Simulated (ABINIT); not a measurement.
# Run report: CeO2, phonon calculation (part 1 of 3)

System: CeO2 (3 atoms in the cell).
Method: Kohn-Sham DFT of a periodic cell, PBE, JTH PAW PBE v2.0, spin-polarised (ABINIT 10.8.3).

The structure derives from an entry of the Crystallography Open Database.

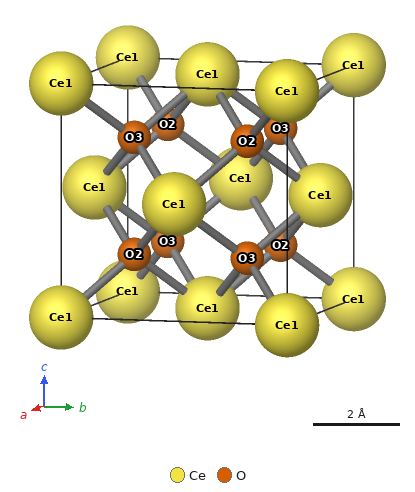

**Figure 1.** The structure (ball-and-stick view of the cell 4 times as large as that of the calculation, set on its symmetry axes, seen slightly off an axis; atoms are numbered from 1 in the order of the input). An atom can appear more than once, as a periodic image. Near neighbours in the periodic cell (some may lie outside the picture): Ce has 8 O at 2.38 Å; O has 4 Ce at 2.38 Å.

## Input file
```
# Datasets
ndtset 2

# Pseudopotentials
pp_dirpath "./"
pseudos "Ce.GGA_PBE-JTH.xml, O.GGA_PBE-JTH.xml"

# Structure
acell 7.3413591947 7.3413591947 7.3413591947
rprim
     0.0000000000     0.7071067812     0.7071067812
     0.7071067812     0.0000000000     0.7071067812
     0.7071067812     0.7071067812     0.0000000000
ntypat 2
znucl 58 8
natom 3
typat 1 2 2
chkprim 0
chksymtnons 0
tolsym 1.0e-6
xred
            0.0            0.0            0.0
            3/4            3/4            3/4
            1/4            1/4            1/4

# Plane-wave basis
ecut 23.0
pawecutdg 45.0
pawxcdev 0
ecutsm 0.5

# k points
ngkpt 4 4 4
nshiftk 4
shiftk
     0.5000000000     0.5000000000     0.5000000000
     0.5000000000     0.0000000000     0.0000000000
     0.0000000000     0.5000000000     0.0000000000
     0.0000000000     0.0000000000     0.5000000000

# Exchange and correlation
ixc 11

# Bands and occupations
nband 24
occopt 3
tsmear 0.05 eV

# Spin
nsppol 2
spinat
     0.0000000000     0.0000000000     1.0000000000
     0.0000000000     0.0000000000     0.0000000000
     0.0000000000     0.0000000000     0.0000000000

# SCF cycle
nstep 80

# Output
prteig 0
prtebands 0
prtwf 0
prtden 0
prtpot 0

# Dataset 1: ground state
kptopt1 1
tolvrs1 1.0e-11
prtwf1 1
tolwfr1 1.0e-14
nbdbuf1 4
nline1 6

# Dataset 2: response at q = 0 to atomic displacements
rfphon2 1
rfatpol2 1 3
rfdir2 1 1 1
getwfk2 1
kptopt2 2
nqpt2 1
qpt2 0.0 0.0 0.0
tolvrs2 1.0e-8
```

## File mrgddb.in
```
merged_DDB
CeO2
2
runo_DS1_DDB
runo_DS2_DDB
```

## File anaddb.abi
```
ddb_filepath "merged_DDB"
output_file "anaddb.abo"
outdata_prefix "ana"
asr 1
chneut 0
dipdip 0
dieflag 0
enunit 0
eivec 1
nph1l 1
qph1l 0.0 0.0 0.0 1.0
```

Run as:
```bash
mpirun --bind-to none -np 4 abinit run.abi > log 2>&1
mrgddb < mrgddb.in > mrgddb.log 2>&1
anaddb anaddb.abi > anaddb.log 2>&1
```

## The program's output
```
.Version 10.8.3 of ABINIT
 DATASET    1 : space group Fm -3 m (#225); Bravais cF (face-center cubic)
================================================================================
 Values of the parameters that define the memory need for DATASET  1.
     intxc =       0    ionmov =       0      iscf =      17    lmnmax =      32
     lnmax =       8     mgfft =      32  mpssoang =       4    mqgrid =    3001
     natom =       3  nloc_mem =       2    nspden =       2   nspinor =       1
    nsppol =       2      nsym =      48    n1xccc =       1    ntypat =       2
    occopt =       3   xclevel =       2
       mpw =        1483          nfft =       32768          nkpt =          10
Pmy_natom=         1
 PAW method is used; the additional fine FFT grid is defined by:
   mgfftf=        48    nfftf =    110592
================================================================================
================================================================================

 DATASET    2 : space group Fm -3 m (#225); Bravais cF (face-center cubic)
================================================================================
 Values of the parameters that define the memory need for DATASET  2 (RF).
     intxc =       0      iscf =       7    lmnmax =      32     lnmax =       8
     mgfft =      32  mpssoang =       4    mqgrid =    3001     natom =       3
  nloc_mem =       2    nspden =       2   nspinor =       1    nsppol =       2
      nsym =      48    n1xccc =       1    ntypat =       2    occopt =       3
   xclevel =       2
      nfft =       32768          nkpt =         128
Pmy_natom=         1
================================================================================
================================================================================

--------------------------------------------------------------------------------
------------- Echo of variables that govern the present computation ------------
--------------------------------------------------------------------------------
 -outvars: echo values of preprocessed input variables --------
            acell      7.3413591947E+00  7.3413591947E+00  7.3413591947E+00 Bohr
              amu      1.40115000E+02  1.59994000E+01
          chkprim           0
      chksymtnons           0
             ecut      2.30000000E+01 Hartree
           ecutsm      5.00000000E-01 Hartree
           getwfk1          0
           getwfk2          1
             iscf1         17
             iscf2          7
              ixc          11
           jdtset        1    2
                       outvar_i_n : Printing only first  50 k-points.
           kptopt1          1
           kptopt2          2
         kptrlatt        4   -4    4     -4    4    4     -4   -4    4
          kptrlen      4.15289990E+01
            natom           3
            nband1         24
            nband2         24
           nbdbuf1          4
           nbdbuf2          2
           ndtset           2
            ngfft          32      32      32
          ngfftdg          48      48      48
             nkpt1         10
             nkpt2        128
            nline1          6
            nline2          4
             nqpt1          0
             nqpt2          1
           nspden           2
           nsppol           2
            nstep          80
             nsym          48
           ntypat           2
                       prtocc : prtvol=0, do not print more k-points.
                       1.000000  1.000000  1.000000  1.000000  1.000000  1.000000
                       1.000000  1.000000  1.000000  1.000000  1.000000  1.000000
                       0.000000  0.000000  0.000000  0.000000  0.000000  0.000000
                       0.000000  0.000000  0.000000  0.000000  0.000000  0.000000
                       1.000000  1.000000  1.000000  1.000000  1.000000  1.000000
                       1.000000  1.000000  1.000000  1.000000  1.000000  1.000000
                       0.000000  0.000000  0.000000  0.000000  0.000000  0.000000
                       0.000000  0.000000  0.000000  0.000000  0.000000  0.000000
                       1.000000  1.000000  1.000000  1.000000  1.000000  1.000000
                       1.000000  1.000000  1.000000  1.000000  1.000000  1.000000
                       0.000000  0.000000  0.000000  0.000000  0.000000  0.000000
                       0.000000  0.000000  0.000000  0.000000  0.000000  0.000000
                       1.000000  1.000000  1.000000  1.000000  1.000000  1.000000
                       1.000000  1.000000  1.000000  1.000000  1.000000  1.000000
                       0.000000  0.000000  0.000000  0.000000  0.000000  0.000000
                       0.000000  0.000000  0.000000  0.000000  0.000000  0.000000
                       1.000000  1.000000  1.000000  1.000000  1.000000  1.000000
                       1.000000  1.000000  1.000000  1.000000  1.000000  1.000000
                       0.000000  0.000000  0.000000  0.000000  0.000000  0.000000
                       0.000000  0.000000  0.000000  0.000000  0.000000  0.000000
                       1.000000  1.000000  1.000000  1.000000  1.000000  1.000000
                       1.000000  1.000000  1.000000  1.000000  1.000000  1.000000
                       0.000000  0.000000  0.000000  0.000000  0.000000  0.000000
                       0.000000  0.000000  0.000000  0.000000  0.000000  0.000000
                       1.000000  1.000000  1.000000  1.000000  1.000000  1.000000
                       1.000000  1.000000  1.000000  1.000000  1.000000  1.000000
                       0.000000  0.000000  0.000000  0.000000  0.000000  0.000000
                       0.000000  0.000000  0.000000  0.000000  0.000000  0.000000
                       1.000000  1.000000  1.000000  1.000000  1.000000  1.000000
                       1.000000  1.000000  1.000000  1.000000  1.000000  1.000000
                       0.000000  0.000000  0.000000  0.000000  0.000000  0.000000
                       0.000000  0.000000  0.000000  0.000000  0.000000  0.000000
                       1.000000  1.000000  1.000000  1.000000  1.000000  1.000000
                       1.000000  1.000000  1.000000  1.000000  1.000000  1.000000
                       0.000000  0.000000  0.000000  0.000000  0.000000  0.000000
                       0.000000  0.000000  0.000000  0.000000  0.000000  0.000000
                       1.000000  1.000000  1.000000  1.000000  1.000000  1.000000
                       1.000000  1.000000  1.000000  1.000000  1.000000  1.000000
                       0.000000  0.000000  0.000000  0.000000  0.000000  0.000000
                       0.000000  0.000000  0.000000  0.000000  0.000000  0.000000
                       1.000000  1.000000  1.000000  1.000000  1.000000  1.000000
                       1.000000  1.000000  1.000000  1.000000  1.000000  1.000000
                       0.000000  0.000000  0.000000  0.000000  0.000000  0.000000
                       0.000000  0.000000  0.000000  0.000000  0.000000  0.000000
                       1.000000  1.000000  1.000000  1.000000  1.000000  1.000000
                       1.000000  1.000000  1.000000  1.000000  1.000000  1.000000
                       0.000000  0.000000  0.000000  0.000000  0.000000  0.000000
                       0.000000  0.000000  0.000000  0.000000  0.000000  0.000000
                       1.000000  1.000000  1.000000  1.000000  1.000000  1.000000
                       1.000000  1.000000  1.000000  1.000000  1.000000  1.000000
                       0.000000  0.000000  0.000000  0.000000  0.000000  0.000000
                       0.000000  0.000000  0.000000  0.000000  0.000000  0.000000
                       1.000000  1.000000  1.000000  1.000000  1.000000  1.000000
                       1.000000  1.000000  1.000000  1.000000  1.000000  1.000000
                       0.000000  0.000000  0.000000  0.000000  0.000000  0.000000
                       0.000000  0.000000  0.000000  0.000000  0.000000  0.000000
                       1.000000  1.000000  1.000000  1.000000  1.000000  1.000000
                       1.000000  1.000000  1.000000  1.000000  1.000000  1.000000
                       0.000000  0.000000  0.000000  0.000000  0.000000  0.000000
                       0.000000  0.000000  0.000000  0.000000  0.000000  0.000000
                       1.000000  1.000000  1.000000  1.000000  1.000000  1.000000
                       1.000000  1.000000  1.000000  1.000000  1.000000  1.000000
                       0.000000  0.000000  0.000000  0.000000  0.000000  0.000000
                       0.000000  0.000000  0.000000  0.000000  0.000000  0.000000
                       1.000000  1.000000  1.000000  1.000000  1.000000  1.000000
                       1.000000  1.000000  1.000000  1.000000  1.000000  1.000000
                       0.000000  0.000000  0.000000  0.000000  0.000000  0.000000
                       0.000000  0.000000  0.000000  0.000000  0.000000  0.000000
                       1.000000  1.000000  1.000000  1.000000  1.000000  1.000000
                       1.000000  1.000000  1.000000  1.000000  1.000000  1.000000
                       0.000000  0.000000  0.000000  0.000000  0.000000  0.000000
                       0.000000  0.000000  0.000000  0.000000  0.000000  0.000000
                       1.000000  1.000000  1.000000  1.000000  1.000000  1.000000
                       1.000000  1.000000  1.000000  1.000000  1.000000  1.000000
                       0.000000  0.000000  0.000000  0.000000  0.000000  0.000000
                       0.000000  0.000000  0.000000  0.000000  0.000000  0.000000
                       1.000000  1.000000  1.000000  1.000000  1.000000  1.000000
                       1.000000  1.000000  1.000000  1.000000  1.000000  1.000000
                       0.000000  0.000000  0.000000  0.000000  0.000000  0.000000
                       0.000000  0.000000  0.000000  0.000000  0.000000  0.000000
                       1.000000  1.000000  1.000000  1.000000  1.000000  1.000000
                       1.000000  1.000000  1.000000  1.000000  1.000000  1.000000
                       0.000000  0.000000  0.000000  0.000000  0.000000  0.000000
                       0.000000  0.000000  0.000000  0.000000  0.000000  0.000000
                       1.000000  1.000000  1.000000  1.000000  1.000000  1.000000
                       1.000000  1.000000  1.000000  1.000000  1.000000  1.000000
                       0.000000  0.000000  0.000000  0.000000  0.000000  0.000000
                       0.000000  0.000000  0.000000  0.000000  0.000000  0.000000
                       1.000000  1.000000  1.000000  1.000000  1.000000  1.000000
                       1.000000  1.000000  1.000000  1.000000  1.000000  1.000000
                       0.000000  0.000000  0.000000  0.000000  0.000000  0.000000
                       0.000000  0.000000  0.000000  0.000000  0.000000  0.000000
                       1.000000  1.000000  1.000000  1.000000  1.000000  1.000000
                       1.000000  1.000000  1.000000  1.000000  1.000000  1.000000
                       0.000000  0.000000  0.000000  0.000000  0.000000  0.000000
                       0.000000  0.000000  0.000000  0.000000  0.000000  0.000000
                       1.000000  1.000000  1.000000  1.000000  1.000000  1.000000
                       1.000000  1.000000  1.000000  1.000000  1.000000  1.000000
                       0.000000  0.000000  0.000000  0.000000  0.000000  0.000000
                       0.000000  0.000000  0.000000  0.000000  0.000000  0.000000
                       1.000000  1.000000  1.000000  1.000000  1.000000  1.000000
                       1.000000  1.000000  1.000000  1.000000  1.000000  1.000000
                       0.000000  0.000000  0.000000  0.000000  0.000000  0.000000
                       0.000000  0.000000  0.000000  0.000000  0.000000  0.000000
                       1.000000  1.000000  1.000000  1.000000  1.000000  1.000000
                       1.000000  1.000000  1.000000  1.000000  1.000000  1.000000
                       0.000000  0.000000  0.000000  0.000000  0.000000  0.000000
                       0.000000  0.000000  0.000000  0.000000  0.000000  0.000000
                       1.000000  1.000000  1.000000  1.000000  1.000000  1.000000
                       1.000000  1.000000  1.000000  1.000000  1.000000  1.000000
                       0.000000  0.000000  0.000000  0.000000  0.000000  0.000000
                       0.000000  0.000000  0.000000  0.000000  0.000000  0.000000
                       1.000000  1.000000  1.000000  1.000000  1.000000  1.000000
                       1.000000  1.000000  1.000000  1.000000  1.000000  1.000000
                       0.000000  0.000000  0.000000  0.000000  0.000000  0.000000
                       0.000000  0.000000  0.000000  0.000000  0.000000  0.000000
                       1.000000  1.000000  1.000000  1.000000  1.000000  1.000000
                       1.000000  1.000000  1.000000  1.000000  1.000000  1.000000
                       0.000000  0.000000  0.000000  0.000000  0.000000  0.000000
                       0.000000  0.000000  0.000000  0.000000  0.000000  0.000000
                       1.000000  1.000000  1.000000  1.000000  1.000000  1.000000
                       1.000000  1.000000  1.000000  1.000000  1.000000  1.000000
                       0.000000  0.000000  0.000000  0.000000  0.000000  0.000000
                       0.000000  0.000000  0.000000  0.000000  0.000000  0.000000
                       1.000000  1.000000  1.000000  1.000000  1.000000  1.000000
                       1.000000  1.000000  1.000000  1.000000  1.000000  1.000000
                       0.000000  0.000000  0.000000  0.000000  0.000000  0.000000
                       0.000000  0.000000  0.000000  0.000000  0.000000  0.000000
                       1.000000  1.000000  1.000000  1.000000  1.000000  1.000000
                       1.000000  1.000000  1.000000  1.000000  1.000000  1.000000
                       0.000000  0.000000  0.000000  0.000000  0.000000  0.000000
                       0.000000  0.000000  0.000000  0.000000  0.000000  0.000000
                       1.000000  1.000000  1.000000  1.000000  1.000000  1.000000
                       1.000000  1.000000  1.000000  1.000000  1.000000  1.000000
                       0.000000  0.000000  0.000000  0.000000  0.000000  0.000000
                       0.000000  0.000000  0.000000  0.000000  0.000000  0.000000
                       1.000000  1.000000  1.000000  1.000000  1.000000  1.000000
                       1.000000  1.000000  1.000000  1.000000  1.000000  1.000000
                       0.000000  0.000000  0.000000  0.000000  0.000000  0.000000
                       0.000000  0.000000  0.000000  0.000000  0.000000  0.000000
                       1.000000  1.000000  1.000000  1.000000  1.000000  1.000000
                       1.000000  1.000000  1.000000  1.000000  1.000000  1.000000
                       0.000000  0.000000  0.000000  0.000000  0.000000  0.000000
                       0.000000  0.000000  0.000000  0.000000  0.000000  0.000000
                       1.000000  1.000000  1.000000  1.000000  1.000000  1.000000
                       1.000000  1.000000  1.000000  1.000000  1.000000  1.000000
                       0.000000  0.000000  0.000000  0.000000  0.000000  0.000000
                       0.000000  0.000000  0.000000  0.000000  0.000000  0.000000
                       1.000000  1.000000  1.000000  1.000000  1.000000  1.000000
                       1.000000  1.000000  1.000000  1.000000  1.000000  1.000000
                       0.000000  0.000000  0.000000  0.000000  0.000000  0.000000
                       0.000000  0.000000  0.000000  0.000000  0.000000  0.000000
```

Run time: the PBE phonon run behind this took 3.8 min (wall time) on 4 MPI ranks of Arm Neoverse V1. The host was shared with other jobs.
